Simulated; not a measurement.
# SiPHO (singlet): from Hartree-Fock to the top rungs, cc-pVDZ

Aim: climb from Hartree-Fock through coupled cluster for SiPHO (singlet) at one geometry and basis, and see what each rung misses.

The runs use an electronic-structure code, Gaussian basis; cc-pVDZ, core rule «outside noble gas», up to 11 orbitals frozen.

Plan: UHF; CCSD(T) on RHF; CCSD(T) on UHF; BCCD(T) on RHF; CISD; CCSDT(Q) on RHF.

13 further runs of the same task are left out: 5 that didn't finish, 8 set aside as unsound or not needed.

## (1) The geometry

The geometry is a PBE0/def2-TZVP stationary point (not a proven minimum).

4 atoms, charge 0, spin multiplicity 1.

Atoms are counted from 1 here; the program's logs count them from 0.

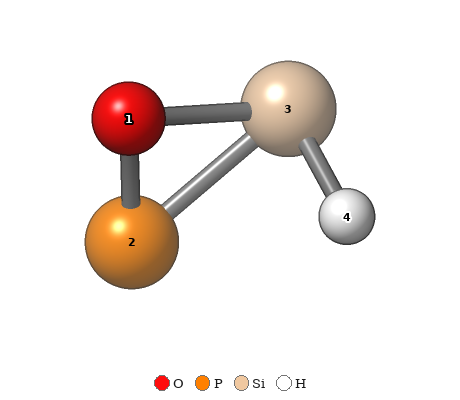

The geometry (oxygen red, phosphorus orange, silicon light orange, hydrogen white); atoms are numbered from 1 in the order of the file.

In the tables R marks a restricted determinant and U an unrestricted one; energies count from the table's Hartree-Fock row.

## (2) UHF

in.yaml

```yaml
crystal:
  periodic: [false, false, false]
  atoms:
    - {symbol: O, position_ang: [0.080329, 1.041330, 0.333186]}
    - {symbol: P, position_ang: [-0.013472, -0.397140, 0.947657]}
    - {symbol: Si, position_ang: [-0.080031, -0.131656, -1.198682]}
    - {symbol: H, position_ang: [1.368899, -0.656918, -1.009689]}
basis:
  gaussian: {orbitals: cc-pVDZ}
magnetization: {spin_polarized: true, initial_magnetization: 0}
hamiltonian: {xc: hf}
output: {orbitals: {seedname: orbitals}}
```

Run with:

```sh
$ dft run in.yaml --threads 1 --pin off --events-out ev --progress --plain --max-ram 2393MiB
```

Log:

```text
Functional definition: HF
  name "HF"
  cite "Fock, Z. Phys. 61, 126 (1930) doi:10.1007/BF01340294"
  parent pbe
  exchange = exact_x
  correlation = 0
546 factors; integrals over basis functions are off by at most 1.1e-3 eV
mean field evaluation 1: about -19182.3490 eV, gradient 2.3e1 eV
mean field evaluation 2: about -19182.3583 eV, gradient 2.3e1 eV
mean field evaluation 4: about -19184.7764 eV, gradient 2.0e0 eV
mean field evaluation 8: about -19184.8682 eV, gradient 1.4e-1 eV
mean field evaluation 16: about -19184.8980 eV, gradient 3.6e-1 eV
mean field evaluation 32: about -19184.8828 eV, gradient 4.4e-1 eV
mean field evaluation 64: about -19184.4655 eV, gradient 2.0e0 eV
mean field evaluation 96: about -19183.8974 eV, gradient 2.1e0 eV
mean field evaluation 128: about -19184.8691 eV, gradient 7.9e-3 eV
mean field -19184.91216498 eV, -705.0325180624 hartree, gradient 2.2e-5 eV, S^2 0.358238; 6 other end points of the search recorded, 0 dependent functions left out
reference -19184.91216498 eV, -705.0325180624 hartree; 19, 19 occupied and 36, 36 virtual orbitals, 546 factors
Total energy: -19184.91216498 eV, -705.0325180624 hartree
```

Run time: 2 s. Hardware: 1 thread of Arm Neoverse V2, shared host.

From the report: ⟨S²⟩ of the determinant 0.358 (pure singlet: 0.00).

The unrestricted solution breaks the spin symmetry, so the restricted determinant is unstable here.

## (3) CCSD(T) on RHF

in.yaml: that of step 2 with these lines changed.

```diff
@@ -9,4 +9,3 @@
   gaussian: {orbitals: cc-pVDZ}
-magnetization: {spin_polarized: true, initial_magnetization: 0}
-hamiltonian: {xc: hf}
-output: {orbitals: {seedname: orbitals}}
+magnetization: {spin_polarized: false}
+correlation: {method: ccsd_t, electrons: outside_noble_gas}
```

Same command.

Log, cut to the lines that bear on the results:

```text
Functional definition: HF
  name "HF"
  cite "Fock, Z. Phys. 61, 126 (1930) doi:10.1007/BF01340294"
  parent pbe
[...]
546 factors; integrals over basis functions are off by at most 1.1e-3 eV
[...]
mean field -19184.86907498 eV, -705.0309345341 hartree, gradient 5.0e-6 eV, S^2 0.000000; 2 other end points of the search recorded, 0 dependent functions left out; unrestricted orbitals would lower it
[...]
11 core orbitals not correlated: weight in the atoms' cores, before any rotation towards them, 1.000 or more for the frozen orbitals, at most 0.000 for the correlated occupied ones
reference -19184.86907498 eV, -705.0309345341 hartree; 8, 8 occupied and 36, 36 virtual orbitals, 546 factors
second order -10.49367032 eV of doubles, -0.00000000 eV of singles
cycle   1  -10.59325036 eV  change   -1.0e-1 eV  update   1.4e-1
[...]
cycle  16  -11.22937343 eV  change    9.8e-7 eV  update   5.9e-6
perturbative correction -0.48390647 eV, -0.0177832349 hartree
Total energy: -19196.58235488 eV, -705.4613896309 hartree
```

It took 1.2 s on 1 thread of Arm Neoverse V2, shared host.

From the report: correlation -11.7133 eV; T1 0.030; largest double amplitude 0.07.

## (4) CCSD(T) on UHF

in.yaml: that of step 3 with these lines changed.

```diff
@@ -9,3 +9,3 @@
   gaussian: {orbitals: cc-pVDZ}
-magnetization: {spin_polarized: false}
+magnetization: {spin_polarized: true, initial_magnetization: 0}
 correlation: {method: ccsd_t, electrons: outside_noble_gas}
```

Same command.

Log, cut to the lines that bear on the results:

```text
Functional definition: HF
  name "HF"
  cite "Fock, Z. Phys. 61, 126 (1930) doi:10.1007/BF01340294"
  parent pbe
[...]
546 factors; integrals over basis functions are off by at most 1.1e-3 eV
[...]
mean field -19184.91216498 eV, -705.0325180624 hartree, gradient 2.4e-6 eV, S^2 0.358238; 8 other end points of the search recorded, 0 dependent functions left out
determinant -19184.91216498 eV, -705.0325180624 hartree, with singles and doubles -19196.01476656 eV, -705.4405311449 hartree
determinant -19184.22241669 eV, -705.0071702802 hartree, with singles and doubles -19194.77601682 eV, -705.3950079316 hartree
determinant -19184.86907498 eV, -705.0309345341 hartree, with singles and doubles -19196.09741647 eV, -705.4435684732 hartree
11 core orbitals not correlated: weight in the atoms' cores, before any rotation towards them, 1.000 or more for the frozen orbitals, at most 0.000 for the correlated occupied ones
reference -19184.91216498 eV, -705.0325180624 hartree; 8, 8 occupied and 36, 36 virtual orbitals, 546 factors
second order -10.24397240 eV of doubles, -0.00000000 eV of singles
cycle   1  -11.11048260 eV  change   -7.9e-3 eV  update   1.5e-2
[...]
cycle  14  -11.17132121 eV  change    8.0e-6 eV  update   7.2e-6
perturbative correction -0.48945751 eV, -0.0179872317 hartree
Total energy: -19196.57294370 eV, -705.4610437765 hartree
```

Run time: 8.5 s. Hardware: 1 thread of Arm Neoverse V2, shared host.

From the report: ⟨S²⟩ of the determinant 0.358 (pure singlet: 0.00); correlation -11.6608 eV; T1 0.071; largest double amplitude 0.07.

## (5) BCCD(T) on RHF

in.yaml: that of step 4 with these lines changed.

```diff
@@ -9,3 +9,3 @@
   gaussian: {orbitals: cc-pVDZ}
-magnetization: {spin_polarized: true, initial_magnetization: 0}
-correlation: {method: ccsd_t, electrons: outside_noble_gas}
+magnetization: {spin_polarized: false}
+correlation: {method: bccd_t, electrons: outside_noble_gas}
```

Launched as before.

Log, cut to the lines that bear on the results:

```text
Functional definition: HF
  name "HF"
  cite "Fock, Z. Phys. 61, 126 (1930) doi:10.1007/BF01340294"
  parent pbe
[...]
546 factors; integrals over basis functions are off by at most 1.1e-3 eV
[...]
mean field -19184.86907498 eV, -705.0309345341 hartree, gradient 5.0e-6 eV, S^2 0.000000; 2 other end points of the search recorded, 0 dependent functions left out; unrestricted orbitals would lower it
[...]
11 core orbitals not correlated: weight in the atoms' cores, before any rotation towards them, 1.000 or more for the frozen orbitals, at most 0.000 for the correlated occupied ones
reference -19184.86907498 eV, -705.0309345341 hartree; 8, 8 occupied and 36, 36 virtual orbitals, 546 factors
second order -10.49367032 eV of doubles, -0.00000000 eV of singles
cycle   1  -10.58477710 eV  change   -9.1e-2 eV  update   1.4e-1
[...]
cycle  15  -11.17101382 eV  change    1.7e-5 eV  update   1.5e-5
perturbative correction -0.55151902 eV, -0.0202679502 hartree
Total energy: -19196.59160782 eV, -705.4617296701 hartree
```

Wall time 1.5 s (1 thread of Arm Neoverse V2, shared host).

From the report: correlation -11.7225 eV; largest double amplitude 0.07.

## (6) CISD

in.yaml: that of step 5 with these lines changed.

```diff
@@ -9,3 +9,2 @@
   gaussian: {orbitals: cc-pVDZ}
-magnetization: {spin_polarized: false}
-correlation: {method: bccd_t, electrons: outside_noble_gas}
+correlation: {active_space: {ras: {orbitals: [8, 0, 36], electrons: 16, max_holes: 2, max_particles: 2}, fixed_orbitals: true}}
```

The command is unchanged.

Log:

```text
Functional definition: HF
  name "HF"
  cite "Fock, Z. Phys. 61, 126 (1930) doi:10.1007/BF01340294"
  parent pbe
  exchange = exact_x
  correlation = 0
546 factors; integrals over basis functions are off by at most 1.1e-3 eV
mean field evaluation 1: about -19182.3490 eV, gradient 3.2e1 eV
mean field evaluation 2: about -19182.3583 eV, gradient 3.2e1 eV
mean field evaluation 4: about -19184.7764 eV, gradient 2.8e0 eV
mean field evaluation 8: about -19184.8682 eV, gradient 2.0e-1 eV
mean field evaluation 16: about -19183.6894 eV, gradient 1.3e1 eV
mean field -19184.86907498 eV, -705.0309345341 hartree, gradient 5.0e-6 eV, S^2 0.000000; 2 other end points of the search recorded, 0 dependent functions left out
reference -19184.86907498 eV, -705.0309345341 hartree; 19, 19 occupied and 36, 36 virtual orbitals, 546 factors
state -19194.69111612 eV, -705.3918878886 hartree
Total energy: -19194.69111612 eV, -705.3918878886 hartree
```

It took 2.3 s on 1 thread of Arm Neoverse V2, shared host.

From the report: 118,801 determinants.

## (7) CCSDT(Q) on RHF

in.yaml: that of step 6 with these lines changed.

```diff
@@ -9,2 +9,3 @@
   gaussian: {orbitals: cc-pVDZ}
-correlation: {active_space: {ras: {orbitals: [8, 0, 36], electrons: 16, max_holes: 2, max_particles: 2}, fixed_orbitals: true}}
+magnetization: {spin_polarized: false}
+correlation: {method: ccsdt_q, electrons: outside_noble_gas}
```

Same command.

Log, cut to the lines that bear on the results:

```text
Functional definition: HF
  name "HF"
  cite "Fock, Z. Phys. 61, 126 (1930) doi:10.1007/BF01340294"
  parent pbe
[...]
1060 factors; integrals over basis functions are off by at most 1.5e-7 eV
[...]
mean field -19184.86922153 eV, -705.0309399199 hartree, gradient 4.8e-6 eV, S^2 0.000000; 2 other end points of the search recorded, 0 dependent functions left out; unrestricted orbitals would lower it
[...]
11 core orbitals not correlated: weight in the atoms' cores, before any rotation towards them, 1.000 or more for the frozen orbitals, at most 0.000 for the correlated occupied ones
reference -19184.86922153 eV, -705.0309399199 hartree; 8, 8 occupied and 36, 36 virtual orbitals, 1060 factors
second order -10.49374220 eV of doubles, -0.00000000 eV of singles
cycle   1  -10.59327778 eV  change   -1.0e-1 eV  update   1.5e-1
[...]
cycle  23  -11.74853094 eV  change   -7.8e-7 eV  update   8.6e-7
perturbative correction -0.05951549 eV, -0.0021871541 hartree
Total energy: -19196.67726797 eV, -705.4648776227 hartree
```

It took 52 s on 1 thread of Arm Neoverse V2, shared host; peak memory 0.51 GiB.

From the report: correlation -11.8080 eV; T1 0.032; largest double amplitude 0.08.

## (8) All levels against the top one

No level here is safe as a reference; RCCSDT(Q) serves as a yardstick only. Rows without a time come out of other runs: HF, MP2 and CCSD of CCSD(T), CCSDT of CCSDT(Q).

Differences are taken before rounding.

| method | energy from the lowest RHF (kcal/mol) | from RCCSDT(Q) (kcal/mol) | time |
| --- | --- | --- | --- |
| RHF | 0.00 | +272.30 |  |
| UHF | -0.99 | +271.31 |  |
| RMP2 | -241.99 | +30.31 |  |
| UMP2 | -237.23 | +35.08 |  |
| CISD | -226.50 | +45.80 | 2.3 s |
| RCCSD | -258.96 | +13.35 |  |
| UCCSD | -258.61 | +13.69 |  |
| RCCSD(T) | -270.11 | +2.19 | 1.2 s |
| UCCSD(T) | -269.90 | +2.41 | 8.5 s |
| BCCD(T) | -270.33 | +1.98 | 1.5 s |
| RCCSDT | -270.93 | +1.37 |  |
| RCCSDT(Q) | -272.30 | 0 | 52 s |

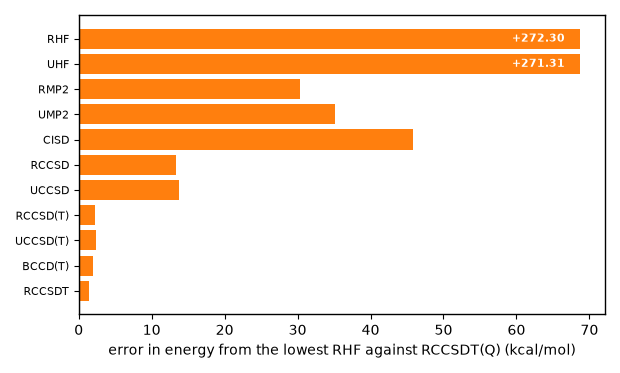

Error of each method against RCCSDT(Q). Bars with a number in them are cut short.

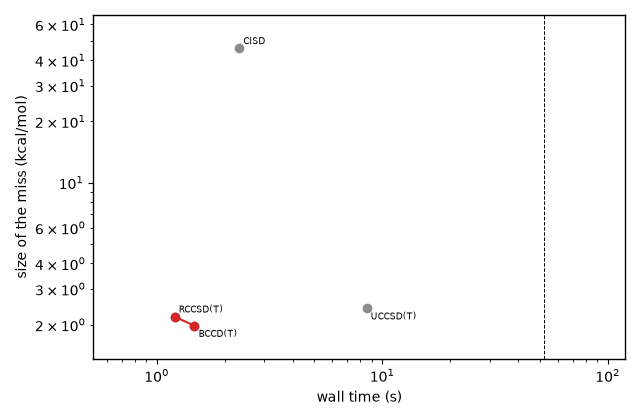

Accuracy for the time spent; red marks the levels that beat every quicker one drawn (of those quicker than the yardstick), and the dashed line is the time of RCCSDT(Q). Times are from a shared host.

With the free atoms at the same levels and basis (separate runs), the atomisation energy is 9.477 eV at RCCSDT(Q), 9.408 eV at RCCSD(T), 9.399 eV at UCCSD(T), 4.908 eV at RHF.

## (9) Summary of results

| quantity | value |
| --- | --- |
| RCCSDT(Q) below the RHF energy | -11.8082 eV |
| RMP2 from RCCSDT(Q) | +30.31 kcal/mol |
| UMP2 from RCCSDT(Q) | +35.08 kcal/mol |
| RCCSD from RCCSDT(Q) | +13.35 kcal/mol |
| RCCSD(T) from RCCSDT(Q) | +2.19 kcal/mol |
| UCCSD(T) from RCCSDT(Q) | +2.41 kcal/mol |
| T1 diagnostic | 0.030 |

In words: RCCSD(T) misses by +2.19 kcal/mol, 0.8 % of the correlation energy. Warnings: restricted reference is unstable; spin contamination; large T1 diagnostic.
